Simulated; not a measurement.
# V_O-H in LuVO4 (I4_1/amd): charge-transition levels and formation energies

Charge states of V_O-H in LuVO4 (I4_1/amd), set against the band edges. Model: a cell of 24 host atoms with 1 O taken out and 1 H put in.

Method: place-levels on r2SCAN runs: charge-transition levels and formation energies with image-charge correction and potential alignment at the atomic sites; PAW set soft_1.

### 1. The structure

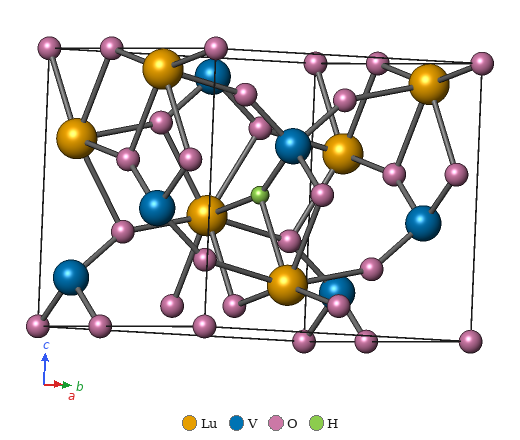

The starting structure, seen slightly off an axis (lutetium orange, vanadium blue, oxygen pink, hydrogen green). Bonds to atoms that aren't drawn are left out. Some periodic images of atoms are drawn too.

The cell holds 24 atoms: 4 Lu, 4 V, 15 O and 1 H. Cell: a = 7.015 Å, b = 7.015 Å, c = 6.215 Å, α = 90.0°, β = 90.0°, γ = 90.0°. It derives from LuVO4 (space group I4_1/amd). Nearest the centre at fractional (0.813, 0.500, 0.575): H24 at 0.00 Å, V7 at 1.70 Å, Lu4 at 2.25 Å, Lu1 at 2.41 Å, O9 at 2.62 Å, O21 at 2.64 Å, O22 at 2.86 Å, O16 at 2.86 Å.

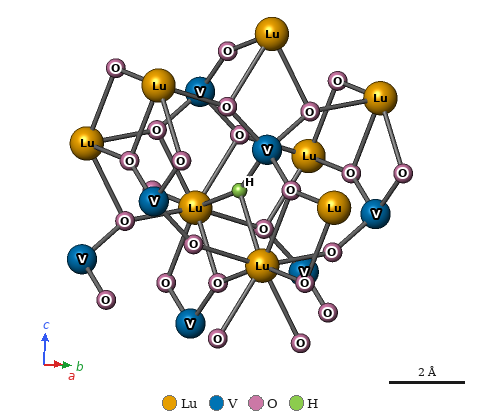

The atoms within 5 Å of the centre.

Screening for the image-charge correction: ε∞ = (4.18, 4.18, 5.02), ε0 = (10.08, 10.08, 17.57), computed on the host (DFPT, PBEsol, on the r2SCAN cell), and a cell off the functional's own equilibrium shifts the ionic part.

The cell's shortest repeat is 6.2 Å.

### 2. What was run first

A transition level is the Fermi level at which two charge states cost the same, so each charge needs its own total energy, at its own relaxed structure.

Random displacements of about 0.05 Å break the site symmetry at the start, so that the relaxation can reach a distorted minimum if there is one. Forces are taken at one point at (¼, ¼, ¼). The cell holds 1 electron fewer than the neutral one, with a uniform background that keeps it neutral on the whole.

The sampling was tested on the host first: at the k-points planned (1x1x1 shifted 0.25 0.25 0.25) its energy lies 0.000 eV an atom from the dense-mesh value, under the bound of 0.02 eV set for this test; that bounds the host's error, not the defect's.

One state's input; the others differ in charge, spin, start and seed, and in occupations where the table says so.

Input file qp1.relax/input.yaml:

```yaml
crystal:
  lattice:
    - [7.01514577, 0.0, 0.0]
    - [0.0, 7.01514577, 0.0]
    - [0.0, 0.0, 6.21476137]
  atoms:
    - { symbol: Lu, position: [0.0, 0.5, 0.25] }
    - { symbol: Lu, position: [0.5, 0.0, 0.75] }
    - { symbol: Lu, position: [0.0, 0.0, 0.0] }
    - { symbol: Lu, position: [0.5, 0.5, 0.5] }
    - { symbol: V, position: [0.0, 0.0, 0.5] }
    - { symbol: V, position: [0.5, 0.5, 0.0] }
    - { symbol: V, position: [0.0, 0.5, 0.75] }
    - { symbol: V, position: [0.5, 0.0, 0.25] }
    - { symbol: O, position: [0.1868775, 0.5, 0.57466726] }
    - { symbol: O, position: [0.6868775, 0.0, 0.07466726] }
    - { symbol: O, position: [0.0, 0.8131225, 0.32466726] }
    - { symbol: O, position: [0.5, 0.3131225, 0.82466726] }
    - { symbol: O, position: [0.0, 0.1868775, 0.32466726] }
    - { symbol: O, position: [0.5, 0.6868775, 0.82466726] }
    - { symbol: O, position: [0.3131225, 0.0, 0.07466726] }
    - { symbol: O, position: [0.8131225, 0.5, 0.57466726] }
    - { symbol: O, position: [0.0, 0.6868775, 0.92533274] }
    - { symbol: O, position: [0.5, 0.1868775, 0.42533274] }
    - { symbol: O, position: [0.3131225, 0.5, 0.17533274] }
    - { symbol: O, position: [0.8131225, 0.0, 0.67533274] }
    - { symbol: O, position: [0.1868775, 0.0, 0.67533274] }
    - { symbol: O, position: [0.6868775, 0.5, 0.17533274] }
    - { symbol: O, position: [0.0, 0.3131225, 0.92533274] }
    - { symbol: O, position: [0.5, 0.8131225, 0.42533274] }
  supercell: [1, 1, 1]
  defects:
    - { vacancy: 15 }
    - { interstitial: { symbol: H, position: [0.813279, 0.5, 0.573993] } }
total_charge: 1
basis:
  ecutwfc: 500
  xc_grid: 2
hamiltonian:
  xc: r2scan
  pseudopotentials: { kind: paw, paw: { folder: soft_1 } }
kpoints:
  mp_grid: { grid: [1, 1, 1], shift: [0.25, 0.25, 0.25] }
scf:
  occupations: { method: fixed }
  max_iter: 100
output:
  forces: true
  charged_corrections:
    epsilon: [4.18, 4.18, 5.02]
    static_epsilon: [10.08, 10.08, 17.57]
    defect_position: [0.813122, 0.5, 0.574667]
relax:
  f_tol: 0.02
  max_steps: 80
  random_displacement: { amplitude: 0.05, seed: 408 }
checkpoint:
  write: "../qp1.relax.run"
  compress: false
  write_wavefunctions: true
  write_every: 100000
```

The run is started by

```bash
$ dft run input.yaml --threads 8 --pin off --max-ram 15073MiB --backend cpu --events-out ev --progress --plain --runs-dir out
```

The relaxed structure is kept and the sampling changed to a 2×2×2 shifted mesh.

The run of this state that the levels use, under r2SCAN:

Input file qp1.point/input.yaml:

```yaml
crystal:
  checkpoint: "../qp1.relax.run"
  host: checkpoint
total_charge: 1
basis:
  ecutwfc: 500
  xc_grid: 2
hamiltonian:
  xc: r2scan
  pseudopotentials: { kind: paw, paw: { folder: soft_1 } }
kpoints:
  mp_grid: { grid: [2, 2, 2], shift: [0.5, 0.5, 0.5] }
scf:
  occupations: { method: fermi_dirac, width: 0.01 }
  max_iter: 100
output:
  forces: true
  eigenvalues: true
  charged_corrections:
    epsilon: [4.18, 4.18, 5.02]
    static_epsilon: [10.08, 10.08, 17.57]
    defect_position: [0.813122, 0.5, 0.574667]
  eigenstates: { localisation: true }
  populations: true
  band_densities: [{ bands: [v1, v1] }, { bands: [c1, c1] }]
  write_density: true
  write_potential: true
  volumetric_format: npy
  elf: true
checkpoint:
  read: "../qp1.relax.run"
  write: "../qp1.point.run"
  compress: false
  write_wavefunctions: false
  write_every: 100000
```

Relaxations under r2SCAN at one point at (¼, ¼, ¼); times on 8 threads of Arm Neoverse V1, shared host:

```tsv
charge	moment (μB)	occupations	outcome	steps	largest displacement against the far atoms (Å)	time
0	1	fixed	converged	21	0.16	1.9 min
+1	0	fixed	converged	8	0.10	27 s
+2	1	fixed	converged	8	0.15	55 s
```

Single points under r2SCAN at a 2×2×2 shifted mesh; times on 8 threads of Arm Neoverse V1, shared host:

```tsv
charge	moment (μB)	occupations	outcome	time
0	1	fermi-dirac	converged	29 s
+1	0	fermi-dirac	converged	11 s
+2	1	fermi-dirac	converged	29 s
```

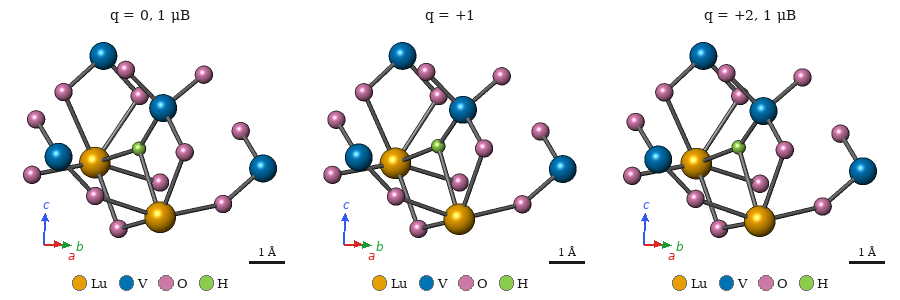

The structures near the centre after relaxation with r2SCAN, by charge.

Distances (Å) from the ideal centre to the nearest atoms after relaxation with r2SCAN:

```tsv
charge	moment (μB)	1.	2.	3.	4.	5.	6.
0	1	H 0.07	V 1.73	Lu 2.36	Lu 2.46	O 2.53	O 2.58
+1	0	H 0.04	V 1.71	Lu 2.32	Lu 2.50	O 2.53	O 2.55
+2	1	H 0.05	V 1.72	Lu 2.30	O 2.48	Lu 2.51	O 2.57
```

### 3. Levels against the band edges, r2SCAN, a 2×2×2 shifted mesh

A charged cell interacts with its images and the background, and its potential has another zero than the host's. place-levels removes the first by a point-charge model, screened by the static dielectric constant since the ions have relaxed around the charge, and the second by comparing potentials at atoms far from the defect.

The host is a run of the defect-free crystal in the same cutoffs, grids and k-points, so that basis and sampling errors cancel in part in the differences. Its band edges come from a run of the primitive cell that searches the zone for them. Chemical potentials are energies per atom of O (O2 molecule) and H (H2 molecule), run with the same functional and cutoff.

Input file levels.point.yaml:

```yaml
host:
  run: host.point.run
  levels_from: { run: edges.point.run }
states: [q0_M1.point.run, qp1.point.run, qp2_M1.point.run]
geometry_from:
  q0_M1.point.run: q0_M1.relax.run
  qp1.point.run: qp1.relax.run
  qp2_M1.point.run: qp2_M1.relax.run
  host.point.run: host.relax.run
chemical_potentials:
  O:
    energy: -565.989614
    dataset: <sha256 of the dataset>
  H:
    energy: -15.945394
    dataset: "<sha256 of the dataset>"
epsilon: [4.18, 4.18, 5.02]
static_epsilon: [10.08, 10.08, 17.57]
vertical:
  - { from: qp1.point.run, to: qp1.point_neutral.run }
  - { from: qp2_M1.point.run, to: qp2_M1.point_neutral.run }
```

The run is started by

```bash
$ dft place-levels levels.point.yaml -- --threads 8 --pin off --max-ram 15073MiB
```

Numbers of over 12 decimals in the logs are rounded to 6 here.

The program printed:

```text
[... repeated set-up lines and file paths are left out, and long positions are rounded to six places ...]
(+2/+1) 0.010 eV beneath the valence edge (-0.022 eV without the band-filling correction), in the valence band
(+1/0) 2.700 eV above the valence edge, 0.639 eV under the conduction edge
formation energy of charge +2: +2.044 eV with the Fermi level at the valence edge
formation energy of charge +1: +2.035 eV with the Fermi level at the valence edge
formation energy of charge 0: +4.735 eV with the Fermi level at the valence edge
vertical +1 to 0: no energy, since no alignment is typed
  the change from vertical[0].from (qp1.point.run) to vertical[0].to (qp1.point_neutral.run): by its potential at epsilon [4.18, 4.18, 5.02] it stands at 0.002 0.509 0.769, with an rms radius of about 1.6 Å (1.0 0.7 1.1 Å across the planes of the cell's [...]
vertical +2 to 0: no energy, since no alignment is typed
  the change from vertical[1].from (qp2_M1.point.run) to vertical[1].to (qp2_M1.point_neutral.run): by its potential at epsilon [4.18, 4.18, 5.02] it stands at 0.986 0.513 0.723, with an rms radius of about 3.4 Å (1.8 2.1 1.9 Å across the planes of the cell's [...]
  edges by r2scan of host.levels_from (edges.point.run), its mesh sampled to repeats of 35.12 Å (the valence edge +0.098 eV and the conduction edge -0.423 eV from those of the host's own run), gap 3.339 eV; the host is sampled to repeats of 18.74 Å
  the defect's cells are sampled to repeats of 18.74 Å, like sampling
  charge +2: -79241.9969 eV with its correction of -0.114 eV, at epsilon [10.08, 10.08, 17.57], aligned at sites: -0.5292 eV, mean over 12 atomic sites at or beyond 3.11 Å from the host's site at [0.8130, 0.5007, 0.5739] by the defect at [0.8131, 0.5000, [...]
  charge +1: -79234.5253 eV with its correction of +0.049 eV, at epsilon [10.08, 10.08, 17.57], aligned at sites: -0.1872 eV, mean over 12 atomic sites at or beyond 3.11 Å from the host's site at [0.8130, 0.5007, 0.5739] by the defect at [0.8131, 0.5000, [...]
  charge 0: +0.000 eV for its dipole among its images, +0.000 omitted
  of states[2] (qp2_M1.point.run): it parts from the run at its places by a charge that spreads by about 1.9 Å along one vector (1.1 Å or more is wide), by its potential at epsilon [4.18, 4.18, 5.02], taken for that of held ions (one typed too small widens [...]
  of states[1] (qp1.point.run): its alignment with the host at atomic sites is doubtful: the mean over the far sites moves by +0.1190 eV from their farther parts to their nearer, more than 0.05 eV. [...]
  of states[0] (q0_M1.point.run): its displacements don't fall off away from the defect: farther atoms stand 0.033 Å off the host's places. [...]
  of vertical[0].from (qp1.point.run): its displacements don't fall off away from the defect: farther atoms stand 0.018 Å off the host's places. [...]
  of vertical[0].to (qp1.point_neutral.run): its displacements don't fall off away from the defect: farther atoms stand 0.018 Å off the host's places. [...]
  of vertical[1].from (qp2_M1.point.run): its displacements don't fall off away from the defect: farther atoms stand 0.032 Å off the host's places. [...]
  of vertical[1].to (qp2_M1.point_neutral.run): its displacements don't fall off away from the defect: farther atoms stand 0.032 Å off the host's places. [...]
```

It took 0.27 s on 8 threads of Arm Neoverse V1, shared host.

Under r2SCAN the gap is 3.34 eV, (+2/+1) -0.01 (outside the gap) (with band filling), (+1/0) 2.70 eV.

Levels between the charges placed, in eV above the valence top:

```tsv
	gap (eV)	(+2/+1)	(+1/0)
r2SCAN	3.34	-0.01	2.70
```

Corrections by state:

```tsv
charge	moment (μB)	image terms and alignment (eV)	band filling (eV)	ε used	over the lowest of its charge, as the program ranks them, band filling apart (eV)
+2	1.0	-0.114	-0.012	principal values (10.08, 10.08, 17.57)	0.000
+1	0.0	0.049	-	principal values (10.08, 10.08, 17.57)	0.000
0	1.0	0.000	-	-	0.000
```

The charged structures listed were also run neutral, and place-levels reads from each pair, by the potential or the spins, how wide the charge is by which they differ; that can be the carrier of either run.

```tsv
charge	rms radius (Å)	spread where it is widest against the cell (Å)	wide from (Å)	reading
+2	3.4	1.89	1.08	wide
+1	1.6	1.07	1.08	narrow
```

The neutral runs of these pairs need not share the spin of the lowest neutral state, and very wide values only mean spread over the cell.

From the program's caveats on the states, each cut to its opening words:

- charge +2 (1 μB): it parts from the run at its places by a charge that spreads by about 1.9 Å along one vector (1.1 Å or more is wide), by its potential at epsilon [4.18, 4.18, [...]
- charge +2 (1 μB): a band-filling correction moves a carrier to the host's band edge, which changes its energy by -0.012 eV
- charge +2 (1 μB): its alignment with the host at atomic sites is doubtful: the mean over the far sites moves by +0.0670 eV from their farther parts to their nearer, more than [...]
- charge +2 (1 μB): its displacements don't fall off away from the defect: farther atoms stand 0.032 Å off the host's places
- charge +2 (1 μB), 0 (1 μB): flagged: stability check not made
- charge +1: its alignment with the host at atomic sites is doubtful: the mean over the far sites moves by +0.1190 eV from their farther parts to their nearer, more than [...]
- charge +1: the far atoms show a dipole or second moment of the defect's charge, for which the correction takes or leaves out 1.078 eV: further moments aren't read, and [...]
- charge +1: its displacements don't fall off away from the defect: farther atoms stand 0.018 Å off the host's places
- charge 0 (1 μB): its displacements don't fall off away from the defect: farther atoms stand 0.033 Å off the host's places

Chemical potentials of the elements' reference phases, run alike. Formation energy by charge state (elemental references; gap 3.34 eV):

```tsv
charge	at valence top (eV)	at conduction bottom (eV)	correction included (eV)
+2	2.04	8.72	-0.13
+1	2.03	5.37	0.05
0	4.73	4.73	0.00
```

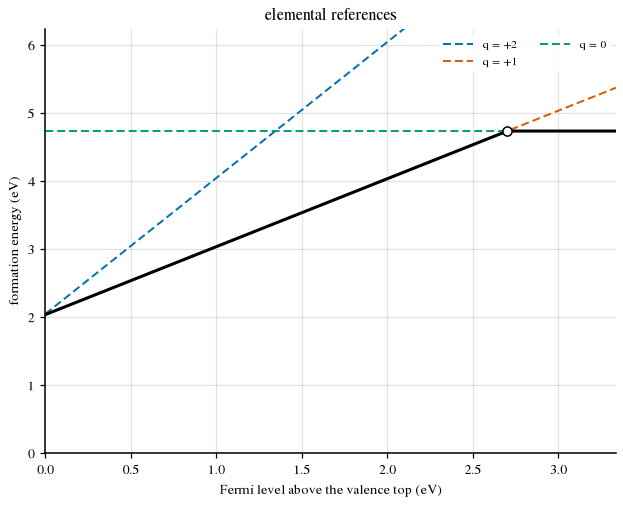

Formation energy against Fermi level; the thick line follows the lowest charge state and circles mark the transition levels.

### 4. The same at the relaxations' own k-points

The relaxations' own energies give the levels at their sampling, for comparison.

Input file levels.relax_mesh.yaml:

```yaml
host:
  run: host.relax.run
  levels_from: { run: edges.relax.run }
states: [q0_M1.relax.run, qp1.relax.run, qp2_M1.relax.run]
chemical_potentials:
  O:
    energy: -565.989614
    dataset: <sha256 of the dataset>
  H:
    energy: -15.945394
    dataset: "<sha256 of the dataset>"
```

The run is started by

```bash
$ dft place-levels levels.relax_mesh.yaml -- --threads 8 --pin off --max-ram 15073MiB
```

The program printed:

```text
(+2/+1) 0.003 eV beneath the valence edge, in the valence band
(+1/0) 2.715 eV above the valence edge, 0.623 eV under the conduction edge
formation energy of charge +2: +2.044 eV with the Fermi level at the valence edge
formation energy of charge +1: +2.041 eV with the Fermi level at the valence edge
formation energy of charge 0: +4.756 eV with the Fermi level at the valence edge
  edges by r2scan of host.levels_from (edges.relax.run), its mesh sampled to repeats of 35.12 Å (the valence edge +0.098 eV and the conduction edge -0.424 eV from those of the host's own run), gap 3.339 eV; the host is sampled to repeats of 9.37 Å
[... the lines on each state left out ...]
```

The job ended after 0.1 s (8 threads).

Levels between neighbouring charges, in eV above the valence top:

```tsv
	gap (eV)	(+2/+1)	(+1/0)
one point at (¼, ¼, ¼)	3.34	0.00	2.72
a 2×2×2 shifted mesh	3.34	-0.01	2.70
```

Going from one point at (¼, ¼, ¼) to a 2×2×2 shifted mesh moves the levels that carry no band-filling term by up to 0.02 eV and formation energies against the elements by up to 0.02 eV; band-filling terms, which differ between samplings, are in these energies.

### 5. place-levels, r2SCAN, k-mesh 1x1x1 Gamma

The energy is taken again at the zone centre alone, on the same structure.

Input file qp1.s0/input.yaml:

```yaml
crystal:
  checkpoint: "../qp1.relax.run"
  host: checkpoint
total_charge: 1
basis:
  ecutwfc: 500
  xc_grid: 2
hamiltonian:
  xc: r2scan
  pseudopotentials: { kind: paw, paw: { folder: soft_1 } }
kpoints:
  mp_grid: { grid: [1, 1, 1] }
scf:
  occupations: { method: fermi_dirac, width: 0.01 }
  max_iter: 100
output:
  forces: true
  eigenvalues: true
  charged_corrections:
    epsilon: [4.18, 4.18, 5.02]
    static_epsilon: [10.08, 10.08, 17.57]
    defect_position: [0.813122, 0.5, 0.574667]
checkpoint:
  read: "../qp1.relax.run"
  write: "../qp1.s0.run"
  compress: false
  write_wavefunctions: false
  write_every: 100000
```

It took 3.2 s on 8 threads; peak memory 0.63 GiB; 20 s of CPU time.

Input file levels.s0.yaml:

```yaml
host:
  run: host.s0.run
  levels_from: { run: edges.s0.run }
states: [q0_M1.s0.run, qp1.s0.run, qp2_M1.s0.run]
geometry_from:
  q0_M1.s0.run: q0_M1.relax.run
  qp1.s0.run: qp1.relax.run
  qp2_M1.s0.run: qp2_M1.relax.run
  host.s0.run: host.relax.run
chemical_potentials:
  O:
    energy: -565.989614
    dataset: <sha256 of the dataset>
  H:
    energy: -15.945394
    dataset: "<sha256 of the dataset>"
```

The run is started by

```bash
$ dft place-levels levels.s0.yaml -- --threads 8 --pin off --max-ram 15073MiB
```

The program printed:

```text
(+2/+1) 0.006 eV beneath the valence edge, in the valence band
(+1/0) 2.630 eV above the valence edge, 0.708 eV under the conduction edge
formation energy of charge +2: +1.931 eV with the Fermi level at the valence edge
formation energy of charge +1: +1.925 eV with the Fermi level at the valence edge
formation energy of charge 0: +4.556 eV with the Fermi level at the valence edge
  edges by r2scan of host.levels_from (edges.s0.run), its mesh sampled to repeats of 35.12 Å (the valence edge -0.032 eV and the conduction edge -0.022 eV from those of the host's own run), gap 3.339 eV; the host is sampled to repeats of 6.21 Å
[... the lines on each state left out ...]
```

It took 0.16 s on 8 threads.

Under r2SCAN the gap is 3.34 eV, (+2/+1) -0.01 (outside the gap), (+1/0) 2.63 eV.

### 6. place-levels, r2SCAN, k-mesh 1x1x1 zone corner

The energy is taken again at a 1×1×1 shifted mesh, on the same structure.

qp1.s1/input.yaml, as its differences from qp1.s0/input.yaml of step 5:

```diff
@@ -11,3 +11,3 @@
 kpoints:
-  mp_grid: { grid: [1, 1, 1] }
+  mp_grid: { grid: [1, 1, 1], shift: [0.5, 0.5, 0.5] }
 scf:
@@ -24,3 +24,3 @@
   read: "../qp1.relax.run"
-  write: "../qp1.s0.run"
+  write: "../qp1.s1.run"
   compress: false
```

The job ended after 3.1 s (8 threads; peak memory 0.75 GiB).

Input file levels.s1.yaml:

```yaml
host:
  run: host.s1.run
  levels_from: { run: edges.s1.run }
states: [q0_M1.s1.run, qp1.s1.run, qp2_M1.s1.run]
geometry_from:
  q0_M1.s1.run: q0_M1.relax.run
  qp1.s1.run: qp1.relax.run
  qp2_M1.s1.run: qp2_M1.relax.run
  host.s1.run: host.relax.run
chemical_potentials:
  O:
    energy: -565.989614
    dataset: <sha256 of the dataset>
  H:
    energy: -15.945394
    dataset: "<sha256 of the dataset>"
```

The run is started by

```bash
$ dft place-levels levels.s1.yaml -- --threads 8 --pin off --max-ram 15073MiB
```

The program printed:

```text
(+2/+1) 0.000 eV above the valence edge (-0.007 eV without the band-filling correction), 3.339 eV under the conduction edge
(+1/0) 2.726 eV above the valence edge, 0.612 eV under the conduction edge
formation energy of charge +2: +2.190 eV with the Fermi level at the valence edge
formation energy of charge +1: +2.190 eV with the Fermi level at the valence edge
formation energy of charge 0: +4.917 eV with the Fermi level at the valence edge
[...]
[... the lines on each state left out ...]
```

It took 0.16 s on 8 threads.

Under r2SCAN the gap is 3.34 eV, (+2/+1) 0.00 (with band filling), (+1/0) 2.73 eV; the stage before (r2SCAN, at other k-points) gave a gap of 3.34 eV and levels within 0.10 eV of these.

(Part 1 of 2 ends here.)

[Logs are printed without paths, hosts, clocks, repeated set-up lines and the standing remarks that a program may print on its own settings, such as how far it seeks lower states.]

[Hosts, paths, dates, database ids (printed as entryN), source tags and the programs' standing remarks are cut or masked in the printed files.]

[Where a table of states has a column of steps, it counts the stored structures, which are thinned; the runs took as many ionic steps or more.]

[A defect's name tells the site on which it was built; relaxed atoms can leave that site.]

[For some hosts the program warned that the k-mesh of the response run may be too coarse for force constants and the static dielectric constant; such warnings are not shown here.]
